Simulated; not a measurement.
# KCl (Fm-3m): V_K-I_Cl, q = +1, part 2 of 2

Wanted: the geometry of V_K-I_Cl at charge +1 in KCl (Fm-3m), and the states that it brings. We take a cell of 54 host atoms with 1 site emptied and I put on another atom's site.

Plane-wave PAW DFT, PBEsol; relaxation and single points of a defect supercell at fixed charge in a uniform background.

So far: The structure; Geometry, PBEsol.

In doubt: warnings of the run leave room for a lower electronic state (step 2), so energies may not be the lowest and differences between runs may mislead.

## 2. Geometry, PBEsol (continued)

Level of this step: plane-wave PAW DFT, PBEsol; relaxation of all atoms of a defect supercell at fixed charge in a uniform background.

The steps of the relaxation:

```
step  energy less that of the first step (eV)  largest force component (eV/Å)
   1                                   0.0000                          0.7751
   2                                  -0.4957                          0.3120
   3                                  -0.6044                          0.2847
   4                                  -0.6689                          0.2957
   5                                  -0.7367                          0.3282
   6                                  -0.8150                          0.4195
   7                                  -0.9522                          0.7485
   8                                  -1.1391                          0.8738
   9                                  -1.3506                          0.9421
  10                                  -1.5695                          0.8971
  11                                  -1.7670                          0.7357
  12                                  -1.9080                          0.5128
  13                                  -1.9990                          0.3397
  14                                  -2.0532                          0.1301
  15                                  -2.0667                          0.0313
  16                                  -2.0675                          0.0036
```

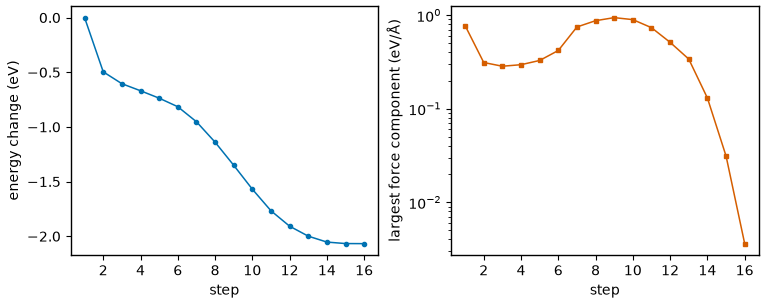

Energy and largest force along the relaxation.

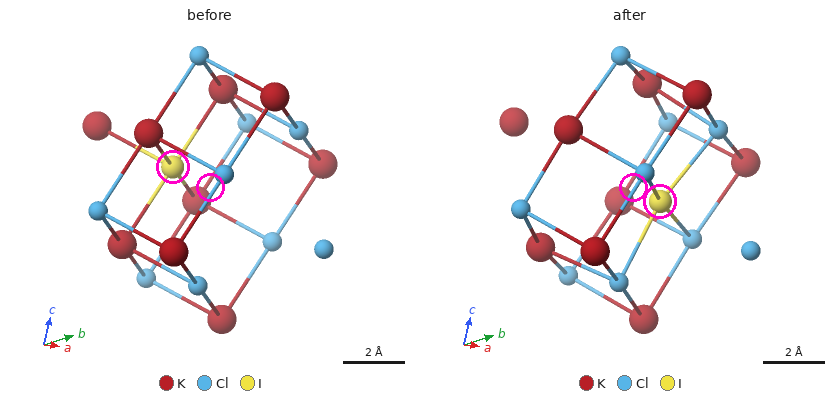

Before and after: the atoms that start within 5 Å of the centre. I28, which moves most, is ringed if it is among them. A ring with no atom in it marks the empty centre. Bonds to atoms that aren't drawn are left out.

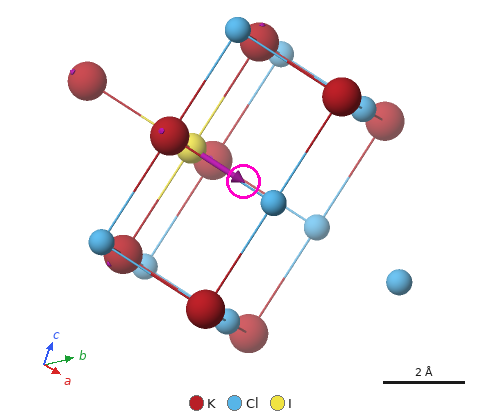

Displacements in the relaxation from the typed sites near the centre, scaled, the mean shift taken out; the longest in the cell stands for 2.66 Å. A ring marks the centre wherever it is empty. Bonds to atoms that aren't drawn are left out.

The atoms that moved most (Å, from the sites as typed, ahead of the random displacement, the mean shift of all atoms taken out):

```
atom      dx      dy      dz  length
 I28   0.001   0.001   2.663   2.663
 K29   0.000  -0.001  -0.234   0.234
 K47   0.000   0.164  -0.071   0.179
 K35   0.164   0.000  -0.071   0.178
 K45  -0.164   0.000  -0.070   0.178
 K33   0.000  -0.163  -0.070   0.178
Cl50   0.000   0.000   0.142   0.142
Cl46  -0.001  -0.057  -0.117   0.130
```

The largest force component ends at 0.0036 eV/Å, within the tolerance of 0.02 eV/Å. The energy fell by 2.07 eV, counted from the randomly displaced start.

The atoms nearest to the centre after the run:

```
atom  distance (Å)
 I28         1.102
Cl44         3.383
Cl32         3.385
Cl46         3.389
Cl34         3.390
 K45         3.665
 K33         3.666
 K47         3.670
 K35         3.671
```

## 3. Levels and charges at this geometry

Defect states can disperse in a cell of this size, so the energy is taken again at a 2×2×2 shifted mesh, on the relaxed structure. This run also reports how far each state near the gap is spread, and the spin density at the nuclei.

The sampling is now a 2×2×2 shifted mesh.

Contents of qp1_M2.point/input.yaml:

```yaml
crystal:
  checkpoint: "../qp1_M2.relax.run"
  host: checkpoint
total_charge: 1
basis:
  ecutwfc: 420
  xc_grid: 2
hamiltonian:
  xc: pbesol
kpoints:
  mp_grid: { grid: [2, 2, 2], shift: [0.5, 0.5, 0.5] }
magnetization:
  spin_polarized: true
  initial_magnetization: 2
  spin_locking: { lock_magnetization: hard }
scf:
  occupations: { method: fermi_dirac, width: 0.01 }
  max_iter: 100
output:
  forces: true
  eigenvalues: true
  charged_corrections:
    epsilon: 2.38
    static_epsilon: 5.25
    defect_position: [0.583333, 0.583333, 0.416667]
  eigenstates: { localisation: true }
  populations: true
  efg: {}
checkpoint:
  read: "../qp1_M2.relax.run"
  write: "../qp1_M2.point.run"
  compress: false
  write_wavefunctions: false
  write_every: 100000
```

Command:

```console
$ dft run input.yaml --threads 4 --pin off --max-ram 14131MiB --backend cpu --events-out ev --progress --plain --runs-dir out
```

Numbers of over 12 decimals in the logs are rounded to 6 here.

Log:

```text
[...]
crystal.checkpoint: the structure is that of <dir>, a `relax` run, at its step 16: its result, under pbesol at a charge of 1 e; 53 atoms read, 0 with a starting moment; crystal.structure_sha256 for this input is
I: output.efg is read without spin–orbit coupling, which moves field gradients at and beside such atoms by some per cent and up to a factor of two; PAW files take it under magnetization.noncollinear and magnetization.spin_orbit
[...]
Crystal: 53 atoms, lattice volume = 1642.389 Å³
Basis set: ecut = 420 eV, 32143 PW (Γ), exchange–correlation on 180×180×180 points (8 copies of the dense FFT grid, shifted against one another)
Bands: 270, of which v1, the nominal top of the filled ones, is band 216 counted from 1 (215 counted from 0)
Symmetry: 1 space group operations
[...]
k-points: 4 of 8 (time reversal used)
[...]
Stability of the state it starts from, as read at its close in the collinear treatment: not read negative (Ritz values of 1 − χ₀K, real part plus size of imaginary part, from 0.99 to 2.1, by its mixing steps under no symmetry); [...]
Starting moments: Σ|m| = 2 μB on 53 of 53 sites; this step starts from the density that it was given
[...]
iter 1 solved again at ethr=1.35e-7 eV; its pass at ethr=3.10e-3 eV (dr2=5.83e-4 eV) is discarded
[...]
SCF iter   5: F=-74531.772034 eV  HF=-74531.772034 eV  |F-HF|=1.20e-8  |Δ(HF+E_count)|=   1.10e-7  Δρ=5.76e-7 (↑3.92e-7 ↓5.76e-7)  dr2=2.14e-8  dr2_m=5.60e-10  M=2.000 μB ∫|m|=2.069 μB  ethr=2.31e-11  ⟨swp⟩=15.0  Hψ=11359  notcnv=0
SCF 1 converged in 5 iterations: F = -74531.772034 eV  dr2 = 2.14e-8
[...]
SCF converged after 5 iterations
Magnetization: 2.0000 μB (217.0000 up, 215.0000 down)
Absolute magnetization: 2.0700 μB (∫|ρ↑−ρ↓|, with the PAW one-centre terms)
[...]
Per-site moments (μB) at R_I (Å): [(-1.6622895875534287e-5, 1.227700), (0.000966013, 1.282702), (-1.5478671229059655e-6, 1.287136), [... 50 left out ...]
Free energy (F): -74531.772034 eV
[...]
Internal energy: -74531.772034 eV  (E = F + TS)
E sigma→0 (E₀):  -74531.772034 eV
Fermi energy:    2.237123 (↑ 3.961262, ↓ 2.062467) eV
[...]
--- Forces (eV/Å), atoms counted from 1 ---
  atom   1  K     -0.00008160    -0.00009814     0.00290402
  atom   2  Cl     0.00044486     0.00048940     0.00001323
  [... 23 atoms left out ...]
  atom  26  Cl    -0.00015963    -0.00011207     0.00093855
  [... 1 atom left out ...]
  atom  28  I     -0.00071750    -0.00058281    -0.00200625
  [... 3 atoms left out ...]
  atom  32  Cl    -0.00146759    -0.00170617     0.00172762
  atom  33  K      0.00035301     0.00005405     0.00019066
  atom  34  Cl     0.00131968     0.00098532     0.00358556
  atom  35  K     -0.00052585    -0.00028445    -0.00004656
  [... 8 atoms left out ...]
  atom  44  Cl    -0.00167444    -0.00127357     0.00192879
  atom  45  K      0.00025809     0.00034162     0.00023450
  atom  46  Cl     0.00077187     0.00141540     0.00363313
  atom  47  K     -0.00028501    -0.00058386    -0.00011356
  [... 6 atoms left out ...]
  max |Σ_I F_I| component: 6.85e-5 eV/Å
--- PAW observables at the nuclei: V_zz in 10²¹ V/m², potentials from the cell's mean, atoms counted from 1 ---
  [... 50 lines on atoms farther from the defect left out ...]
  atom  26  Cl V_zz =    +0.459994   η = 0.5926   by run symmetry: allowed
            electrostatic potential = -1772.858814 V   contact ρ = 24015.915604 e/Å³   contact ρ_s (e/Å³): all electrons -0.000316, valence -0.000245
  [... 2 lines on atoms farther from the defect left out ...]
  atom  28  I  V_zz =   -82.645217   η = 0.0002   by run symmetry: allowed
[...]
atom  32  Cl V_zz =    +8.761220   η = 0.0736   by run symmetry: allowed
[...]
atom  33  K  V_zz =    +1.502242   η = 0.0894   by run symmetry: allowed
[...]
atom  34  Cl V_zz =    +8.765233   η = 0.0739   by run symmetry: allowed
[...]
atom  35  K  V_zz =    +1.502243   η = 0.0848   by run symmetry: allowed
[...]
atom  44  Cl V_zz =    +8.760492   η = 0.0736   by run symmetry: allowed
[...]
atom  45  K  V_zz =    +1.502078   η = 0.0892   by run symmetry: allowed
[...]
atom  46  Cl V_zz =    +8.764368   η = 0.0739   by run symmetry: allowed
[...]
atom  47  K  V_zz =    +1.502267   η = 0.0849   by run symmetry: allowed
[...]
--- Charged-cell corrections in eV (Makov–Payne, q = +1.000 e, ε = 2.380 of the electrons, 5.250 with the ions) ---
[...]
E_corr1          = +0.740558  (monopole, q²α_M/2εL)
  F Makov-Payne    = n/a  (the rows are of the electrons' constant alone; dft place-levels tells what screens the charge)
[...]
--- Band table (eV; the first three rows and the last of 8) ---
[...]
[... further k-points left out ...]
--- Löwdin populations: 53 sites ---
  site symbol       q [e]    m [muB]
     0      K      8.2409    -0.0000
     1     Cl      7.6970     0.0010
  [... 23 atoms left out ...]
    25     Cl      7.6983     0.0002
  [... 1 atom left out ...]
    27      I     16.6886     1.1619
  [... 3 atoms left out ...]
    31     Cl      7.5680     0.1999
    32      K      8.2299     0.0002
    33     Cl      7.5679     0.2000
    34      K      8.2299     0.0002
  [... 8 atoms left out ...]
    43     Cl      7.5681     0.1999
    44      K      8.2299     0.0002
    45     Cl      7.5680     0.2000
    46      K      8.2299     0.0002
  [... 6 atoms left out ...]
  spilling = 0.003585 (of n_electrons = 432.000000)
```

Elapsed: 4.6 min, on 4 threads of Arm Neoverse V1, shared host; peak memory 8.1 GiB.

Reading the cycles: dr2 is the Hartree energy of the density residual (eV), the measure of convergence; HF is the Harris–Foulkes estimate of the energy, which meets the free energy F at convergence.

Under PBEsol at a 2×2×2 shifted mesh the largest force component on this structure is 0.00 eV/Å.

States next to the filling edge at the first k-point, on the run's own zero (eigenstates.tsv). The participation number counts the atoms that a state is spread over, of 53; bands count from 0.

```
spin  band  energy (eV)  occupation  participation  largest share on  share
down   209        0.876        1.00           22.5              Cl50   0.12
down   210        0.897        1.00           18.9              Cl50   0.12
down   211        0.956        1.00           15.2              Cl50   0.20
down   212        1.017        1.00            2.5              Cl50   0.62
down   213        1.033        1.00            2.7              Cl50   0.60
down   214        1.527        1.00            2.8               I28   0.43
down   215        2.598        0.00            3.0               I28   0.54
down   216        2.605        0.00            3.0               I28   0.54
down   217        6.047        0.00           25.5               K29   0.10
down   218        6.857        0.00           25.8               K29   0.11
down   219        7.435        0.00           47.1               K33   0.03
  up   211        0.932        1.00           23.5              Cl50   0.07
  up   212        1.013        1.00            2.4              Cl50   0.64
  up   213        1.031        1.00            2.7              Cl50   0.60
  up   214        1.365        1.00            2.3              Cl50   0.61
  up   215        1.867        1.00            3.6               I28   0.47
  up   216        1.875        1.00            3.6               I28   0.46
  up   217        6.029        0.00           24.9               K29   0.10
  up   218        6.840        0.00           26.4               K29   0.10
  up   219        7.418        0.00           46.8               K33   0.03
  up   220        7.606        0.00           47.0               I28   0.04
  up   221        7.615        0.00           36.6               K35   0.05
```

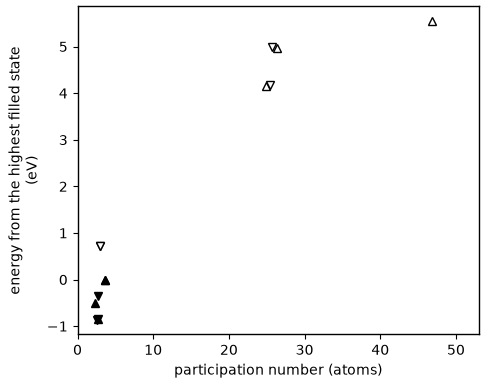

States next to the filling edge at the first k-point: energy against spread. Filled marks are occupied, open marks empty; triangles up and down are the spins.

Under PBEsol at the first k-point of a 2×2×2 shifted mesh, the highest filled state is spin up, spread over 4 of 53 atoms, and the lowest empty one, 0.72 eV above it, is spin down, spread over 3 of 53 atoms.

Löwdin populations of the atoms near the centre, and their excess over far atoms of the same element, which can also hold differences between inequivalent host sites (the log counts sites from 0):

```
atom  distance from the centre (Å)  electrons  excess
 I28                          1.10     16.689       -
Cl44                          3.38      7.568  -0.129
Cl32                          3.38      7.568  -0.129
Cl46                          3.39      7.568  -0.129
Cl34                          3.39      7.568  -0.129
 K45                          3.66      8.230  -0.008
 K33                          3.67      8.230  -0.008
 K47                          3.67      8.230  -0.008
```

The largest moments in the atoms' spheres: I28 0.88, Cl34 0.19, Cl46 0.19, Cl32 0.19, Cl44 0.19, K23 0.00 μB.

Contact couplings A = (2/3) μ0 ge μB gN μN ρs / (2S h), for each element's most abundant magnetic isotope:

```
atom  isotope  distance from the centre (Å)  contact spin density (e/Å³)  A (MHz)
 I28     127I                          1.10                        -1.08    -72.2
Cl34     35Cl                          3.39                        0.782     25.4
Cl46     35Cl                          3.39                        0.781     25.4
Cl32     35Cl                          3.38                        0.781     25.4
Cl44     35Cl                          3.38                        0.781     25.4
 K11      39K                          6.45                       0.0549      0.8
 K23      39K                          6.45                       0.0550      0.8
 K19      39K                          6.44                       0.0548      0.8
  K7      39K                          6.44                       0.0547      0.8
Cl50     35Cl                          4.82                      -0.0127     -0.4
```

From the caveats of place-levels on the PBEsol run of this state at a 2×2×2 shifted mesh, each cut to its opening words:

- charge +1 (2 μB): its alignment with the host at atomic sites is doubtful: the cell is too small to show whether the defect's potential has decayed: take a larger one
- charge +1 (2 μB): the far atoms show a dipole or second moment of the defect's charge, for which the correction takes or leaves out 0.615 eV: further moments aren't read, and [...]
- charge +1 (2 μB): flagged: stability check not made

## 4. Outcome

```
charge                                                                 : +1
total moment                                                           : 2.00 μB, locked in the input
energy over the lowest state of this charge, uncorrected               : 0.65 eV
energy gained in the first finished relaxation of this state as set up : 2.07 eV, from the randomly displaced start
largest displacement from the ideal sites                              : 2.66 Å
atoms nearest to the centre                                            : I 1.10, Cl 3.38, Cl 3.38, Cl 3.39, Cl 3.39, K 3.66, K 3.67, K 3.67, K 3.67 Å
correction by place-levels, image charge and alignment (PBEsol)        : 0.30 eV
highest filled state at the first k-point                              : spin up, spread over 4 of 53 atoms
lowest empty state at the first k-point                                : 0.72 eV above it, spin down, spread over 3 of 53 atoms
largest moment in an atom's sphere                                     : 0.88 μB on I28
largest contact hyperfine coupling                                     : -72 MHz (127I, I28)
```

At charge +1 the cell relaxes by 2.07 eV from its start (a figure that depends in part on that start) in its first finished relaxation; after the last one (PBEsol) atoms stand up to 2.66 Å from the ideal sites; at the first k-point the highest filled state is spread over 4 of 53 atoms and the lowest empty one lies 0.72 eV above it. place-levels (PBEsol) holds charge +1 at 0 μB (lowest) and 2 μB (0.66 eV over the lowest), and puts (+1/0) at 1.56 eV (no change of the lowest state) above the valence top, with a gap of 5.10 eV. Another run of this charge, with another spin or start, lies 0.65 eV lower under PBEsol at a 2×2×2 shifted mesh, so this is not the ground state. The energy fell by 2.067 eV from the randomly displaced start; against the sites as typed, I28 ends farthest off, by 2.66 Å, once the mean shift is taken out. What this leaves open: PBEsol makes the gap too small and tends to spread out bound carriers; spin–orbit coupling, which can matter with heavy atoms, is left out.

[Logs are printed without paths, hosts, clocks, repeated set-up lines and the standing remarks that a program may print on its own settings, such as how far it seeks lower states.]

[Hosts, paths, dates, database ids (printed as entryN), source tags and the programs' standing remarks are cut or masked in the printed files.]

[A defect's name tells the site on which it was built; relaxed atoms can leave that site.]

[For some hosts the program warned that the k-mesh of the response run may be too coarse for force constants and the static dielectric constant; such warnings are not shown here.]
